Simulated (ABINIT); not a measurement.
# Beyond one shot: YOF (P4/nmm)

Aim: iterate the self-energy on YOF (P4/nmm) and follow the gap from cycle to cycle.

Calculated with ABINIT 10.8.3; LDA and many-body steps on it, plane waves.

### Step 1. Starting point

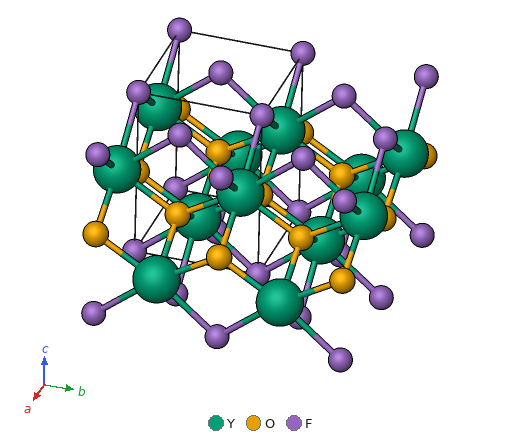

The cell as given, slightly off an axis (yttrium teal, oxygen orange, fluorine purple). 2×2×1 cells are drawn. Some periodic images of atoms are drawn too.

The cell and positions are those that the Materials Project relaxed with its own functionals (PBE, PBE+U or r2SCAN), kept fixed.

### Step 2. Empty states on the mesh, 4×4×2 mesh, 106 bands

This step: ABINIT 10.8.3; DFT, LDA, plane waves, norm-conserving pseudopotentials.

The sums over transitions need many empty states on a uniform mesh; this step solves for them.

run.abi reads:

```
acell 3*1.0 Angstrom
rprim 
  3.832268950000 0.000000000000 0.000000000000
  0.000000000000 3.832268950000 0.000000000000
  0.000000000000 0.000000000000 5.446658780000
ntypat 3
znucl 39 8 9
natom 6
typat 1 1 2 2 3 3
xred 
  0.500000000000 0.000000000000 0.711475520000
  0.000000000000 0.500000000000 0.288524480000
  0.000000000000 0.000000000000 0.500000000000
  0.500000000000 0.500000000000 0.500000000000
  0.500000000000 0.500000000000 0.000000000000
  0.000000000000 0.000000000000 0.000000000000
pp_dirpath "pseudos"
pseudos "Y.upf, O.upf, F.upf"
ecut 36
ngkpt 4 4 2
nshiftk 1
shiftk 0 0 0
kptopt 1
chksymbreak 0
iscf -2
irdden 1
istwfk *1
nband 106
nbdbuf 8
tolwfr 1e-09
nstep 60
prtvol 0
indata_prefix "in"
outdata_prefix "out"
tmpdata_prefix "tmp"
```

Started as:

```bash
OMP_NUM_THREADS=1 mpirun -n 4 abinit run.abi > log
```

Numbers of over 12 decimals in the logs are rounded to 6 here.

What it wrote:

```text
.Version 10.8.3 of ABINIT. v10.8.2 released Aug 2026.

 Symmetries : space group P4/n m m (#129); Bravais tP (primitive tetrag.)
[... echo of the input left out ...]
== DATASET  1 ==================================================================
-   mpi_nproc: 4, omp_nthreads: 1 (-1 if OMP is not activated)

--- !DatasetInfo
iteration_state: {dtset: 1, }
dimensions: {natom: 6, nkpt: 12, mband: 106, nsppol: 1, nspinor: 1, nspden: 1, mpw: 5612, }
cutoff_energies: {ecut:  36.0, pawecutdg:  -1.0, }
[...]
1.79424    1.82936    1.83896    1.83896    1.88543    1.90345    1.90345    1.91399
   1.91399    1.92110    1.92468    1.94083    1.95584    1.95584    1.95860    1.95860
   1.98251    2.01609
 prteigrs : prtvol=0 or 1, do not print more k-points.

== END DATASET(S) ==============================================================
================================================================================

 -outvars: echo values of variables after computation  --------
            nband         106
             nkpt          12
          spgroup         129
 [... the other variables as echoed above ...]

 Calculation completed.
```

It took 44 s on 4 MPI ranks of Arm Neoverse V2, shared host; peak memory 0.4 GiB; 2.9 min of CPU time.

Numbers from this step:

* gap: 4.823 eV
* k of the valence top: 0.25, 0.25, 0.5
* k of the conduction bottom: 0, 0, 0
* least direct gap: 5.073 eV
* k points computed: 12
* lowest point of the top converged band, above the valence top: 47.07 eV

On this mesh the gap is 4.823 eV.

The density comes from a self-consistent run that is not shown.

### Step 3. Screening, 4×4×2 mesh, 98 bands, screening to 130.6 eV

The RPA dielectric matrix is built and inverted for each q.

This step: RPA screening on LDA, plane waves, norm-conserving pseudopotentials.

Changes to run.abi since step 2:

```diff
@@ -24,10 +24,11 @@
 chksymbreak 0
-iscf -2
-irdden 1
 istwfk *1
-nband 106
-nbdbuf 8
-tolwfr 1e-09
-nstep 60
-prtvol 0
+occopt 1
+irdwfk 1
+optdriver 3
+nband 98
+ecuteps 4.8
+inclvkb 2
+awtr 1
+symchi 1
 indata_prefix "in"
```

What it wrote:

```text
.Version 10.8.3 of ABINIT. v10.8.2 released Aug 2026.

 Symmetries : space group P4/n m m (#129); Bravais tP (primitive tetrag.)
[... echo of the input left out ...]
== DATASET  1 ==================================================================
-   mpi_nproc: 4, omp_nthreads: 1 (-1 if OMP is not activated)

--- !DatasetInfo
iteration_state: {dtset: 1, }
dimensions: {natom: 6, nkpt: 12, mband: 98, nsppol: 1, nspinor: 1, nspden: 1, mpw: 5612, }
cutoff_energies: {ecut:  36.0, pawecutdg:  -1.0, }
electrons: {nelect:   4.80000000E+01, charge:   0.00000000E+00, occopt:   1.00000000E+00, tsmear:   1.00000000E-02, }

 SCREENING: Calculation of the susceptibility and dielectric matrices

 Based on a program developped by R.W. Godby, V. Olevano, G. Onida, and L. Reining.
 Incorporated in ABINIT by V. Olevano, G.-M. Rignanese, and M. Torrent.
.Using double precision arithmetic ; gwpc =  8

[... cell and pseudopotentials left out ...]
--------------------------------------------------------------------------------

 ==== K-mesh for the wavefunctions ====
 Number of points in the irreducible wedge :    12
[... list of points left out ...]
 Together with 16 symmetry operations and time-reversal symmetry
 yields    32 points in the full Brillouin Zone.

 ==== Q-mesh for the screening function ====
 Number of points in the irreducible wedge :    12
[... list of points left out ...]
 Together with 16 symmetry operations and time-reversal symmetry
 yields    32 points in the full Brillouin Zone.

 setmesh: FFT mesh size selected  =    30x   30x   40
          total number of points  =        36000

 vcoul_init : cutoff-mode = AUXILIARY_FUNCTION
 q-points for optical limit:   1
     1)      0.000010    0.000020    0.000030

- screening: taking advantage of time-reversal symmetry
- Maximum band index for partially occupied states nbvw = 24
- Remaining bands to be divided among processors   nbcw = 74
- Number of bands treated by each node ~18

 Number of electrons calculated from density =   48.0000; Expected =   48.0000
 average of density, n =  0.088921
 r_s =    1.3899
 omega_plasma =   28.7645 [eV]

 calculating chi0 at frequencies [eV] :
  1    0.000000E+00    0.000000E+00
  2    0.000000E+00    2.876450E+01

--------------------------------------------------------------------------------
  q-point number  1        q = ( 0.000000, 0.000000, 0.000000) [r.l.u.]
--------------------------------------------------------------------------------
[... chi0 elements left out ...]
 For q-point:  0.000010 0.000020 0.000030
  dielectric constant =   3.2729
  dielectric constant without local fields =   3.6177

  Average fulfillment of the sum rule on Im[epsilon] for q-point    1 :     52.61  [%]
[... wings left out ...]
  q-point number  2        q = ( 0.250000, 0.000000, 0.000000) [r.l.u.]
--------------------------------------------------------------------------------
[... chi0 elements left out ...]
  Average fulfillment of the sum rule on Im[epsilon] for q-point    2 :     64.71  [%]

 [... 10 further q-points ...]
```

Run time: 76 s. Hardware: 4 MPI ranks; peak memory 1.7 GiB.

Numbers from this step:

| Item | Value |
| --- | --- |
| ε∞ with local fields, on this mesh, along the program's q direction | 3.273 |
| the same without local fields | 3.618 |
| plasma frequency | 28.76 eV |
| plane waves in the screening matrix | 263 |

Local fields lower ε∞ by 10 %. On a Γ-centred mesh this coarse the value itself is usually too large, while a short band sum pulls it down.

### Step 4. G0W0

The self-energy is evaluated for the states that the input lists, and the levels follow from it, in one-shot runs by the linearised quasiparticle equation.

This step: G0W0 on LDA, plane waves, norm-conserving pseudopotentials.

Changes to run.abi since step 3:

```diff
@@ -27,8 +27,17 @@
 irdwfk 1
-optdriver 3
+optdriver 4
 nband 98
+gwcalctyp 0
+ecutsigx 36
+symsigma 1
+nkptgw 2
+kptgw 
+  0.2500000000 0.2500000000 0.5000000000
+  0.0000000000 0.0000000000 0.0000000000
+bdgw 
+  23 26
+  23 26
 ecuteps 4.8
-inclvkb 2
-awtr 1
-symchi 1
+irdscr 1
+ppmodel 1
 indata_prefix "in"
```

What it wrote:

```text
.Version 10.8.3 of ABINIT. v10.8.2 released Aug 2026.

 Symmetries : space group P4/n m m (#129); Bravais tP (primitive tetrag.)
[... echo of the input left out ...]
== DATASET  1 ==================================================================
-   mpi_nproc: 4, omp_nthreads: 1 (-1 if OMP is not activated)

--- !DatasetInfo
iteration_state: {dtset: 1, }
dimensions: {natom: 6, nkpt: 12, mband: 98, nsppol: 1, nspinor: 1, nspden: 1, mpw: 5612, }
cutoff_energies: {ecut:  36.0, pawecutdg:  -1.0, }
electrons: {nelect:   4.80000000E+01, charge:   0.00000000E+00, occopt:   1.00000000E+00, tsmear:   1.00000000E-02, }

 SIGMA: Calculation of the GW corrections

 Based on a program developped by R.W. Godby, V. Olevano, G. Onida, and L. Reining.
 Incorporated in ABINIT by V. Olevano, G.-M. Rignanese, and M. Torrent.
.Using double precision arithmetic ; gwpc =  8

[... cell and pseudopotentials left out ...]
--------------------------------------------------------------------------------

 ==== K-mesh for the wavefunctions ====
 Number of points in the irreducible wedge :    12
[... list of points left out ...]
 Together with 16 symmetry operations and time-reversal symmetry
 yields    32 points in the full Brillouin Zone.

 ==== Q-mesh for screening function ====
 Number of points in the irreducible wedge :    12
[... list of points left out ...]
 Together with 16 symmetry operations and time-reversal symmetry
 yields    32 points in the full Brillouin Zone.

 vcoul_init : cutoff-mode = AUXILIARY_FUNCTION
 q-points for optical limit:   1
     1)      0.000010    0.000020    0.000030
 setmesh: FFT mesh size selected  =    40x   40x   60
          total number of points  =        96000

 Number of electrons calculated from density =   48.0000; Expected =   48.0000
 average of density, n =  0.088921
 r_s =    1.3899
 omega_plasma =   28.7645 [eV]

 === KS Band Gaps ===
  >>>> For spin  1
   Minimum direct gap =   5.0731 [eV], located at k-point      :   0.0000  0.0000  0.0000
   Fundamental gap    =   4.8227 [eV], Top of valence bands at :   0.2500  0.2500  0.5000
                                       Bottom of conduction at :   0.0000  0.0000  0.0000
 SIGMA fundamental parameters:
 PLASMON POLE MODEL  1
 number of plane-waves for SigmaX                 5511
 number of plane-waves for SigmaC and W            263
 number of plane-waves for wavefunctions          5511
 number of bands                                    98
 number of independent spin polarizations            1
 number of spinorial components                      1
 number of k-points in IBZ                          12
 number of q-points in IBZ                          12
 number of symmetry operations                      16
 number of k-points in BZ                           32
 number of q-points in BZ                           32
 number of frequencies for dSigma/dE                 9
 frequency step for dSigma/dE [eV]                0.25
 number of omega for Sigma on real axis              0
 max omega for Sigma on real axis  [eV]           0.00
 zcut for avoiding poles [eV]                     0.10

 EPSILON^-1 parameters (SCR file):
 dimension of the eps^-1 matrix on file            263
 dimension of the eps^-1 matrix used               263
 number of plane-waves for wavefunctions          5511
 number of bands                                    98
 number of q-points in IBZ                          12
 number of frequencies                               2
 number of real frequencies                          1
 number of imag frequencies                          1

 matrix elements of self-energy operator (all in [eV])

 Perturbative Calculation

--- !SelfEnergy_ee
iteration_state: {dtset: 1, }
kpoint     : [   0.250,    0.250,    0.500, ]
spin       : 1
KS_gap     :    5.391
QP_gap     :    7.707
Delta_QP_KS:    2.316
data: !SigmaeeData |
     Band     E0 <VxcDFT>   SigX SigC(E0)      Z dSigC/dE  Sig(E)    E-E0       E
       23   3.641 -18.933 -24.535   4.740   0.798  -0.254 -19.621  -0.688   2.953
       24   5.082 -19.753 -24.953   4.611   0.799  -0.252 -20.223  -0.470   4.612
       25  10.473 -12.622  -6.982  -3.484   0.856  -0.168 -10.775   1.846  12.319
       26  11.124 -13.739  -7.725  -3.590   0.849  -0.178 -11.680   2.058  13.183

--- !SelfEnergy_ee
iteration_state: {dtset: 1, }
kpoint     : [   0.000,    0.000,    0.000, ]
spin       : 1
KS_gap     :    5.073
QP_gap     :    6.910
Delta_QP_KS:    1.837
data: !SigmaeeData |
     Band     E0 <VxcDFT>   SigX SigC(E0)      Z dSigC/dE  Sig(E)    E-E0       E
       23   4.831 -19.284 -24.430   4.534   0.800  -0.251 -19.773  -0.489   4.342
       24   4.831 -19.284 -24.430   4.534   0.800  -0.251 -19.773  -0.489   4.342
       25   9.904 -10.716  -5.706  -3.454   0.866  -0.155  -9.369   1.348  11.252
       26  10.613 -13.462  -7.976  -3.272   0.848  -0.179 -11.585   1.877  12.490

== END DATASET(S) ==============================================================
================================================================================

 -outvars: echo values of variables after computation  --------
           etotal      0.0000000000E+00
            nband          98
             nkpt          12
          spgroup         129
 [... the other variables as echoed above ...]

 Calculation completed.
```

The job ended after 13 s (4 MPI ranks; peak memory 1.3 GiB).

Numbers from this step:

* G0W0 gap on the points computed: 6.640 eV
* starting gap on the mesh: 4.823 eV
* k of the valence top: 0.25, 0.25, 0.5
* k of the conduction bottom: 0, 0, 0
* Z at the valence top: 0.799
* Z at the conduction bottom: 0.866
* least direct G0W0 gap on the computed points: 6.910 eV

The gap on the mesh goes from 4.82 eV to 6.64 eV, a correction of +1.82 eV.

### Step 5. evGW0, cycle 1

This step: evGW0 on LDA, plane waves, norm-conserving pseudopotentials.

Changes to run.abi since step 4:

```diff
@@ -29,12 +29,32 @@
 nband 98
-gwcalctyp 0
+gwcalctyp 10
 ecutsigx 36
 symsigma 1
-nkptgw 2
+nkptgw 12
 kptgw 
+  0.0000000000 0.0000000000 0.0000000000
+  0.2500000000 0.0000000000 0.0000000000
+  0.5000000000 0.0000000000 0.0000000000
+  0.2500000000 0.2500000000 0.0000000000
+  0.5000000000 0.2500000000 0.0000000000
+  0.5000000000 0.5000000000 0.0000000000
+  0.0000000000 0.0000000000 0.5000000000
+  0.2500000000 0.0000000000 0.5000000000
+  0.5000000000 0.0000000000 0.5000000000
   0.2500000000 0.2500000000 0.5000000000
-  0.0000000000 0.0000000000 0.0000000000
+  0.5000000000 0.2500000000 0.5000000000
+  0.5000000000 0.5000000000 0.5000000000
 bdgw 
-  23 26
-  23 26
+  13 30
+  13 30
+  13 30
+  13 30
+  13 30
+  13 30
+  13 30
+  13 30
+  13 30
+  13 30
+  13 30
+  13 30
 ecuteps 4.8
```

What it wrote:

```text
.Version 10.8.3 of ABINIT. v10.8.2 released Aug 2026.

 Symmetries : space group P4/n m m (#129); Bravais tP (primitive tetrag.)
[... echo of the input left out ...]
== DATASET  1 ==================================================================
-   mpi_nproc: 4, omp_nthreads: 1 (-1 if OMP is not activated)

--- !DatasetInfo
iteration_state: {dtset: 1, }
dimensions: {natom: 6, nkpt: 12, mband: 98, nsppol: 1, nspinor: 1, nspden: 1, mpw: 5612, }
cutoff_energies: {ecut:  36.0, pawecutdg:  -1.0, }
electrons: {nelect:   4.80000000E+01, charge:   0.00000000E+00, occopt:   1.00000000E+00, tsmear:   1.00000000E-02, }

 SIGMA: Calculation of the GW corrections

 Based on a program developped by R.W. Godby, V. Olevano, G. Onida, and L. Reining.
 Incorporated in ABINIT by V. Olevano, G.-M. Rignanese, and M. Torrent.
.Using double precision arithmetic ; gwpc =  8

[... cell and pseudopotentials left out ...]
--------------------------------------------------------------------------------

 ==== K-mesh for the wavefunctions ====
 Number of points in the irreducible wedge :    12
[... list of points left out ...]
 Together with 16 symmetry operations and time-reversal symmetry
 yields    32 points in the full Brillouin Zone.

 ==== Q-mesh for screening function ====
 Number of points in the irreducible wedge :    12
[... list of points left out ...]
 Together with 16 symmetry operations and time-reversal symmetry
 yields    32 points in the full Brillouin Zone.

 vcoul_init : cutoff-mode = AUXILIARY_FUNCTION
 q-points for optical limit:   1
     1)      0.000010    0.000020    0.000030
 setmesh: FFT mesh size selected  =    40x   40x   60
          total number of points  =        96000

 Number of electrons calculated from density =   48.0000; Expected =   48.0000
[...]
spin       : 1
KS_gap     :    6.029
QP_gap     :    8.489
Delta_QP_KS:    2.460
data: !SigmaeeData |
     Band     E_DFT   <VxcDFT>   E(N-1)  <Hhartree>   SigX  SigC[E(N-1)]    Z     dSigC/dE  Sig[E(N)]  DeltaE  E(N)_pert E(N)_diago
[...]
--- !SelfEnergy_ee
iteration_state: {dtset: 1, }
kpoint     : [   0.500,    0.500,    0.500, ]
spin       : 1
KS_gap     :    5.799
QP_gap     :    8.162
Delta_QP_KS:    2.363
data: !SigmaeeData |
     Band     E_DFT   <VxcDFT>   E(N-1)  <Hhartree>   SigX  SigC[E(N-1)]    Z     dSigC/dE  Sig[E(N)]  DeltaE  E(N)_pert E(N)_diago
[...]
29    11.975   -14.075    11.975    26.050    -7.410    -3.989     0.849    -0.179   -11.805     2.270    14.245    14.650
       30    11.975   -14.075    11.975    26.050    -7.410    -3.989     0.849    -0.179   -11.805     2.270    14.245    14.650

 New Fermi energy :        2.931515E-01 Ha ,    7.977059E+00 eV

 === QP Band Gaps ===
  >>>> For spin  1
   Minimum direct gap =   7.2411 [eV], located at k-point      :   0.0000  0.0000  0.0000
   Fundamental gap    =   6.9676 [eV], Top of valence bands at :   0.2500  0.2500  0.5000
                                       Bottom of conduction at :   0.0000  0.0000  0.0000

 writing QP data on file : out_QPS

 Convergence of QP corrections
 >>>>> For spin  1 <<<<<
.  kptgw no:  1; Maximum DeltaE = (  -1.490  -0.000) for band index: 17
.  kptgw no:  2; Maximum DeltaE = (  -1.534  -0.000) for band index: 17
.  kptgw no:  3; Maximum DeltaE = (  -1.587   0.000) for band index: 16
[...]
.  kptgw no: 11; Maximum DeltaE = (  -1.432  -0.000) for band index: 18
.  kptgw no: 12; Maximum DeltaE = (  -0.849   0.000) for band index: 18

== END DATASET(S) ==============================================================
================================================================================

 -outvars: echo values of variables after computation  --------
           etotal      0.0000000000E+00
            nband          98
             nkpt          12
          spgroup         129
 [... the other variables as echoed above ...]

 Calculation completed.
```

Wall time 5 min (4 MPI ranks); peak memory 2.3 GiB.

This step gave:

| Property | Result |
| --- | --- |
| quasiparticle gap on the mesh | 6.968 eV |
| gap of the density functional on the mesh | 4.823 eV |
| k of the valence top | 0.25, 0.25, 0.5 |
| k of the conduction bottom | 0, 0, 0 |
| Z at the valence top | 0.799 |
| Z at the conduction bottom | 0.866 |
| least direct quasiparticle gap on the computed points | 7.241 eV |

Against G0W0 in ABINIT (4×4×2 mesh, 98 bands, screening to 130.6 eV, Godby-Needs plasmon pole), the gap moves by +0.328 eV. This first cycle still uses the starting levels; it takes the full correction, at all points of the mesh, and its linearised value is 6.640 eV.

### Step 6. evGW0, cycle 2

The corrected levels of the last cycle go back in.

Changes to run.abi since step 5:

```diff
@@ -62,2 +62,3 @@
 ppmodel 1
+irdqps 1
 indata_prefix "in"
```

What it wrote:

```text
.Version 10.8.3 of ABINIT. v10.8.2 released Aug 2026.

 Symmetries : space group P4/n m m (#129); Bravais tP (primitive tetrag.)
[... echo of the input left out ...]
== DATASET  1 ==================================================================
-   mpi_nproc: 4, omp_nthreads: 1 (-1 if OMP is not activated)

--- !DatasetInfo
iteration_state: {dtset: 1, }
dimensions: {natom: 6, nkpt: 12, mband: 98, nsppol: 1, nspinor: 1, nspden: 1, mpw: 5612, }
cutoff_energies: {ecut:  36.0, pawecutdg:  -1.0, }
[...]
.  kptgw no:  3; Maximum DeltaE = (   0.065   0.000) for band index: 17
[...]
.  kptgw no: 11; Maximum DeltaE = (   0.051   0.000) for band index: 17
.  kptgw no: 12; Maximum DeltaE = (   0.069   0.002) for band index: 15

== END DATASET(S) ==============================================================
================================================================================

 -outvars: echo values of variables after computation  --------
           etotal      0.0000000000E+00
            nband          98
             nkpt          12
          spgroup         129
 [... the other variables as echoed above ...]

 Calculation completed.
```

Run time: 5 min. Hardware: 4 MPI ranks; peak memory 2.3 GiB; 20 min of CPU time.

Numbers from this step:

- quasiparticle gap on the mesh: 6.886 eV
- gap of the density functional on the mesh: 4.823 eV
- k of the valence top: 0.25, 0.25, 0.5
- k of the conduction bottom: 0, 0, 0
- least direct quasiparticle gap on the computed points: 7.154 eV

Against the cycle before, the gap moves by −0.082 eV.

(Continued in part 2 of 3.)

[Paths, hosts, dates, memory and timing lines, banners, echoed tables and standing remarks are left out of the program output.]

[Logs are printed without paths, hosts, clocks, repeated set-up lines and the standing remarks that a program may print on its own settings, such as how far it seeks lower states.]

[Runs of the session that timed out or met a known fault of the program may be left out.]

[Hosts, paths, dates, database ids (printed as entryN), source tags and the programs' standing remarks are cut or masked in the printed files.]

[G0W0 gaps are taken among the corrected bands and points alone; a level outside them can change the order at an edge.]

[Where the unnamed code stands beside ABINIT at settings called matched, ABINIT's density can come from a denser mesh and the files from another edition; pairs whose starting gaps differed by over 0.03 eV were left out, so agreement reads better than it is.]
